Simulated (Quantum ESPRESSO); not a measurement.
# LiF (Fm-3m): phonons against volume

Wanted: mode Grüneisen parameters of LiF and a free-energy fit over volumes.

Experimental results on record:
- volume expansion coefficient 99.6 1e-6/K and heat capacity C_P per formula unit 42 J/mol/K near room temperature (given in “High-Throughput Prediction of Finite-Temperature Properties using the Quasi-Harmonic Approximation”, 2016, arXiv:1603.06924)
- volume expansion coefficient 106.5 1e-6/K near room temperature (given in “Descriptors for thermal expansion in solids”, 2017, arXiv:1701.03966)

Main program and level: Quantum ESPRESSO 7.5; DFT PBE, scalar-relativistic, plane waves, GBRV ultrasoft pseudopotentials.

### 1. Set-up

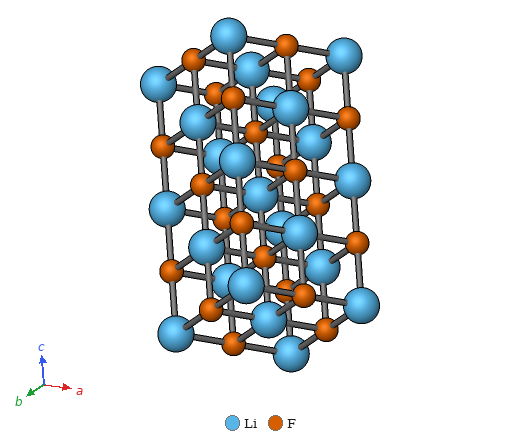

The starting structure, seen from a free direction (lithium blue, fluorine orange). 1×1×2 cells are drawn. This picture shows the conventional cell, with its axes. Some periodic images of atoms are drawn too.

### 2. A first coarse run

Before spending time, one coarse run tells the gap and the pressure of the starting cell.

File probe.in:

```
&CONTROL
  calculation = 'scf'
  prefix      = 'x'
  outdir      = './tmp'
  pseudo_dir  = './pseudo'
  tprnfor     = .true.
  tstress     = .true.
  verbosity   = 'high'
/
&SYSTEM
  ibrav       = 0
  nat         = 2
  ntyp        = 2
  ecutwfc     = 45.0
  ecutrho     = 270.0
  occupations = 'smearing'
  smearing    = 'gaussian'
  degauss     = 0.01
/
&ELECTRONS
  conv_thr         = 1.0d-07
  mixing_beta      = 0.7
  electron_maxstep = 100
/
ATOMIC_SPECIES
 Li      6.9400  Li.upf
 F      18.9984  F.upf
CELL_PARAMETERS angstrom
     0.000000000    2.014000000    2.014000000
     2.014000000    0.000000000    2.014000000
     2.014000000    2.014000000    0.000000000
ATOMIC_POSITIONS crystal
 Li     0.000000000   0.000000000   0.000000000
 F      0.500000000   0.500000000   0.500000000
K_POINTS automatic
 8 8 8 0 0 0
```

On the command line:

```sh
$ OMP_NUM_THREADS=1 mpirun -n 4 pw.x -nk 4 -in probe.in > probe.out
```

The log of the run:

```text
Program PWSCF v.7.5

     This program is part of the open-source Quantum ESPRESSO suite
     for quantum simulation of materials; please cite
         "P. Giannozzi et al., J. Phys.:Condens. Matter 21 395502 (2009);
         "P. Giannozzi et al., J. Phys.:Condens. Matter 29 465901 (2017);
         "P. Giannozzi et al., J. Chem. Phys. 152 154105 (2020);
     in publications or presentations arising from this work. More details at

     Message from routine setup:
     using ibrav=0 with symmetry is DISCOURAGED, use correct ibrav instead

     G-vector sticks info
     --------------------
     sticks:   dense  smooth     PW     G-vecs:    dense   smooth      PW
     Sum         547     361    121                 8363     4573     893

     Using Slab Decomposition

     bravais-lattice index     =            0
     lattice parameter (alat)  =       5.3824  a.u.
     unit-cell volume          =     110.2567 (a.u.)^3
     number of atoms/cell      =            2
     number of atomic types    =            2
     number of electrons       =        10.00
     number of Kohn-Sham states=            9
     kinetic-energy cutoff     =      45.0000  Ry
     charge density cutoff     =     270.0000  Ry
     scf convergence threshold =      1.0E-07
     mixing beta               =       0.7000
     number of iterations used =            8  plain     mixing
     Exchange-correlation=  SLA  PW   PBX  PBC
                           (   1   4   3   4   0   0   0)

     celldm(1)=   5.382367  celldm(2)=   0.000000  celldm(3)=   0.000000
     celldm(4)=   0.000000  celldm(5)=   0.000000  celldm(6)=   0.000000

     crystal axes: (cart. coord. in units of alat)
               a(1) = (   0.000000   0.707107   0.707107 )
               a(2) = (   0.707107   0.000000   0.707107 )
               a(3) = (   0.707107   0.707107   0.000000 )

     reciprocal axes: (cart. coord. in units 2 pi/alat)
               b(1) = ( -0.707107  0.707107  0.707107 )
               b(2) = (  0.707107 -0.707107  0.707107 )
               b(3) = (  0.707107  0.707107 -0.707107 )

     PseudoPot. # 1 for Li read from file:
     ./pseudo/Li.upf
     Pseudo is Ultrasoft, Zval =  3.0
     Using radial grid of  751 points,  5 beta functions with:
                l(1) =   0
                l(2) =   0
                l(3) =   0
                l(4) =   1
                l(5) =   1
     Q(r) pseudized with 10 coefficients,  rinner =    1.150   1.150   1.150

     PseudoPot. # 2 for F  read from file:
     ./pseudo/F.upf
     Pseudo is Ultrasoft, Zval =  7.0
     Using radial grid of  799 points,  4 beta functions with:
                l(1) =   0
                l(2) =   0
                l(3) =   1
                l(4) =   1
     Q(r) pseudized with  8 coefficients,  rinner =    0.950   0.950   0.950

     atomic species   valence    mass     pseudopotential
     Li                3.00     6.94000     Li( 1.00)
     F                 7.00    18.99840     F ( 1.00)

     48 Sym. Ops., with inversion, found

                                    s                        frac. trans.

      isym =  1     identity

 cryst.   s( 1) = (     1          0          0      )
                  (     0          1          0      )
                  (     0          0          1      )

 cart.    s( 1) = (  1.0000000 -0.0000000  0.0000000 )
                  ( -0.0000000  1.0000000  0.0000000 )
                  ( -0.0000000  0.0000000  1.0000000 )

      isym =  2     180 deg rotation - cart. axis [0,0,1]

 cryst.   s( 2) = (     0          1         -1      )
                  (     1          0         -1      )
                  (     0          0         -1      )

 cart.    s( 2) = ( -1.0000000  0.0000000  0.0000000 )
                  (  0.0000000 -1.0000000  0.0000000 )
                  (  0.0000000 -0.0000000  1.0000000 )

      isym =  3     180 deg rotation - cart. axis [0,1,0]

 cryst.   s( 3) = (     0         -1          1      )
                  (     0         -1          0      )
                  (     1         -1          0      )

 cart.    s( 3) = ( -1.0000000 -0.0000000 -0.0000000 )
                  (  0.0000000  1.0000000 -0.0000000 )
                  (  0.0000000  0.0000000 -1.0000000 )

      isym =  4     180 deg rotation - cart. axis [1,0,0]

 cryst.   s( 4) = (    -1          0          0      )
                  (    -1          0          1      )
                  (    -1          1          0      )

 cart.    s( 4) = (  1.0000000  0.0000000 -0.0000000 )
                  ( -0.0000000 -1.0000000 -0.0000000 )
                  ( -0.0000000 -0.0000000 -1.0000000 )

      isym =  5     180 deg rotation - cart. axis [1,1,0]

 cryst.   s( 5) = (    -1          0          1      )
[...]
cart.    s( 5) = ( -0.0000000  1.0000000 -0.0000000 )
[...]
isym =  6     180 deg rotation - cart. axis [1,-1,0]

 cryst.   s( 6) = (     0         -1          0      )
[...]
cart.    s( 6) = (  0.0000000 -1.0000000 -0.0000000 )
[...]
isym =  7      90 deg rotation - cart. axis [0,0,-1]

 cryst.   s( 7) = (     0          1          0      )
[...]
cart.    s( 7) = (  0.0000000  1.0000000  0.0000000 )
[...]
isym =  8      90 deg rotation - cart. axis [0,0,1]

 cryst.   s( 8) = (     1          0         -1      )
[...]
cart.    s( 8) = ( -0.0000000 -1.0000000  0.0000000 )
[...]
isym =  9     180 deg rotation - cart. axis [1,0,1]

 cryst.   s( 9) = (    -1          1          0      )
[...]
cart.    s( 9) = (  0.0000000  0.0000000  1.0000000 )
[...]
isym = 10     180 deg rotation - cart. axis [-1,0,1]

 cryst.   s(10) = (     0          0         -1      )
[...]
cart.    s(10) = ( -0.0000000  0.0000000 -1.0000000 )
[...]
isym = 11      90 deg rotation - cart. axis [0,1,0]

 cryst.   s(11) = (     0          0          1      )
[...]
cart.    s(11) = ( -0.0000000 -0.0000000  1.0000000 )
[...]
isym = 12      90 deg rotation - cart. axis [0,-1,0]

 cryst.   s(12) = (     1         -1          0      )
[...]
cart.    s(12) = (  0.0000000 -0.0000000 -1.0000000 )
[...]
isym = 13     180 deg rotation - cart. axis [0,1,1]

 cryst.   s(13) = (     1          0          0      )
[...]
cart.    s(13) = ( -1.0000000  0.0000000 -0.0000000 )
[...]
20.6031

     occupation numbers
     1.0000   1.0000   1.0000   1.0000   1.0000   0.0000   0.0000   0.0000
     0.0000

          k =-0.2652-0.4419 0.4419 (   567 PWs)   bands (ev):

[...]
occupation numbers
[...]
k =-0.1768-0.3536 0.3536 (   567 PWs)   bands (ev):

[...]
occupation numbers
[...]
k =-0.0884-0.2652 0.2652 (   559 PWs)   bands (ev):

[...]
occupation numbers
[...]
k = 0.0000-0.1768 0.1768 (   559 PWs)   bands (ev):

[...]
occupation numbers
[...]
k = 0.3536 0.0000 0.0000 (   560 PWs)   bands (ev):

[...]
occupation numbers
[...]
k = 0.4419 0.0884-0.0884 (   562 PWs)   bands (ev):

[...]
occupation numbers
[...]
k =-0.1768-0.5303 0.5303 (   558 PWs)   bands (ev):

[...]
occupation numbers
[...]
k =-0.0884-0.4419 0.4419 (   562 PWs)   bands (ev):

[...]
occupation numbers
[...]
k = 0.0000-0.3536 0.3536 (   554 PWs)   bands (ev):

[...]
k = 0.5303-0.0000 0.0000 (   568 PWs)   bands (ev):

[...]
k =-0.0884-0.6187 0.6187 (   564 PWs)   bands (ev):

[...]
k = 0.0000-0.5303 0.5303 (   548 PWs)   bands (ev):

[...]
k =-0.7071 0.0000 0.0000 (   588 PWs)   bands (ev):

[...]
k = 0.3536 0.1768 0.0000 (   561 PWs)   bands (ev):

[...]
occupation numbers
[...]
k =-0.2652-0.4419 0.6187 (   560 PWs)   bands (ev):

[...]
occupation numbers
[...]
k =-0.1768-0.3536 0.5303 (   560 PWs)   bands (ev):

[...]
occupation numbers
[...]
k =-0.1768-0.5303 0.7071 (   567 PWs)   bands (ev):

[...]
occupation numbers
[...]
k =-0.0884-0.4419 0.6187 (   558 PWs)   bands (ev):

   -39.9324 -18.4650  -1.4888  -0.7536   0.1408  14.9912  16.1839  19.0511
    20.2517

     occupation numbers
     1.0000   1.0000   1.0000   1.0000   1.0000   0.0000   0.0000   0.0000
     0.0000

          k = 0.0000-0.3536 0.5303 (   561 PWs)   bands (ev):

   -39.9347 -18.5023  -1.1395  -0.9945   0.2803  14.4664  16.0836  19.5561
    20.1093

     occupation numbers
     1.0000   1.0000   1.0000   1.0000   1.0000   0.0000   0.0000   0.0000
     0.0000

          k =-0.7071 0.1768-0.0000 (   564 PWs)   bands (ev):

   -39.9305 -18.4194  -1.8755  -0.4631  -0.0297  15.7101  16.5926  18.3068
    20.5842

     occupation numbers
     1.0000   1.0000   1.0000   1.0000   1.0000   0.0000   0.0000   0.0000
     0.0000

          k =-0.7071 0.3536 0.0000 (   560 PWs)   bands (ev):

   -39.9299 -18.4329  -1.2061  -1.2061   0.0716  15.9244  15.9244  18.3021
    20.1131

     occupation numbers
     1.0000   1.0000   1.0000   1.0000   1.0000   0.0000   0.0000   0.0000
     0.0000

     the Fermi energy is     9.2922 ev

!    total energy              =     -63.36485368 Ry
     estimated scf accuracy    <       0.00000004 Ry
     smearing contrib. (-TS)   =      -0.00000000 Ry
     internal energy E=F+TS    =     -63.36485368 Ry

     The total energy is F=E-TS. E is the sum of the following terms:
     one-electron contribution =     -26.97915237 Ry
     hartree contribution      =      17.49880009 Ry
     xc contribution           =     -12.93622474 Ry
     ewald contribution        =     -40.94827666 Ry

     convergence has been achieved in   6 iterations

     Forces acting on atoms (cartesian axes, Ry/au):

     atom    1 type  1   force =     0.00000000    0.00000000   -0.00000000
     atom    2 type  2   force =    -0.00000000    0.00000000   -0.00000000
     The non-local contrib.  to forces
     atom    1 type  1   force =     0.00000000    0.00000000   -0.00000000
     atom    2 type  2   force =    -0.00000000    0.00000000    0.00000000
     The ionic contribution  to forces
     atom    1 type  1   force =     0.00000000    0.00000000    0.00000000
     atom    2 type  2   force =     0.00000000    0.00000000    0.00000000
     The local contribution  to forces
     atom    1 type  1   force =    -0.00000000   -0.00000000   -0.00000000
     atom    2 type  2   force =    -0.00000000   -0.00000000   -0.00000000
     The core correction contribution to forces
     atom    1 type  1   force =     0.00000000    0.00000000    0.00000000
     atom    2 type  2   force =     0.00000000    0.00000000    0.00000000
     The Hubbard contrib.    to forces
     atom    1 type  1   force =     0.00000000    0.00000000    0.00000000
     atom    2 type  2   force =     0.00000000    0.00000000    0.00000000
     The SCF correction term to forces
     atom    1 type  1   force =    -0.00000000    0.00000000   -0.00000000
     atom    2 type  2   force =    -0.00000000    0.00000000   -0.00000000

     Total force =     0.000000     Total SCF correction =     0.000000

     Computing stress (Cartesian axis) and pressure

          total   stress  (Ry/bohr**3)                   (kbar)     P=       21.43
   0.00014567  -0.00000000  -0.00000000           21.43       -0.00       -0.00
  -0.00000000   0.00014567  -0.00000000           -0.00       21.43       -0.00
  -0.00000000  -0.00000000   0.00014567           -0.00       -0.00       21.43

     kinetic stress (kbar)  18939.48      0.00      0.00
                                0.00  18939.48      0.00
                                0.00      0.00  18939.48

     local   stress (kbar)  -3145.59      0.00      0.00
                                0.00  -3145.59      0.00
                                0.00      0.00  -3145.59

     nonloc. stress (kbar)    145.88     -0.00      0.00
                               -0.00    145.88      0.00
                                0.00      0.00    145.88

     hartree stress (kbar)   7782.33     -0.00     -0.00
                               -0.00   7782.33      0.00
                               -0.00      0.00   7782.33

     exc-cor stress (kbar)  -5489.54     -0.00     -0.00
                               -0.00  -5489.54      0.00
                               -0.00      0.00  -5489.54

     corecor stress (kbar)      0.00      0.00      0.00
                                0.00      0.00      0.00
                                0.00      0.00      0.00

     ewald   stress (kbar) -18211.14     -0.00      0.00
                               -0.00 -18211.14      0.00
                                0.00      0.00 -18211.14

     hubbard stress (kbar)      0.00      0.00      0.00
                                0.00      0.00      0.00
                                0.00      0.00      0.00

     DFT-D   stress (kbar)      0.00      0.00      0.00
[...]
XDM     stress (kbar)      0.00      0.00      0.00
[...]
dft-nl  stress (kbar)      0.00      0.00      0.00
                                0.00      0.00      0.00
                                0.00      0.00      0.00

     TS-vdW  stress (kbar)      0.00      0.00      0.00
                                0.00      0.00      0.00
                                0.00      0.00      0.00

     MDB     stress (kbar)      0.00      0.00      0.00
                                0.00      0.00      0.00
                                0.00      0.00      0.00

     3D-RISM stress (kbar)      0.00      0.00      0.00
                                0.00      0.00      0.00
                                0.00      0.00      0.00

     Writing all to output data dir ./tmp/x.save/ :
     XML data file, charge density, pseudopotentials, collected wavefunctions

   JOB DONE.
```

Run time: 1.4 s. Hardware: 4 MPI ranks of Arm Neoverse V1, shared host; 5.5 s of CPU time.

Numbers from this step:

- volume per atom: 8.169 Å³
- pressure: 2.143 GPa
- gap on the k-mesh: 9.067 eV

The start is under 2.1 GPa at this level and looks like an insulator or semiconductor on this mesh.

[end of part 1 of 8]

[Logs are printed without paths, hosts, clocks, repeated set-up lines and the standing remarks that a program may print on its own settings, such as how far it seeks lower states.]

[Hosts, paths, dates, database ids (printed as entryN), source tags and the programs' standing remarks are cut or masked in the printed files.]

[A step with changed settings may run another functional than the one named; its input shows which.]

[Of the runs on displaced cells, only some may be shown.]
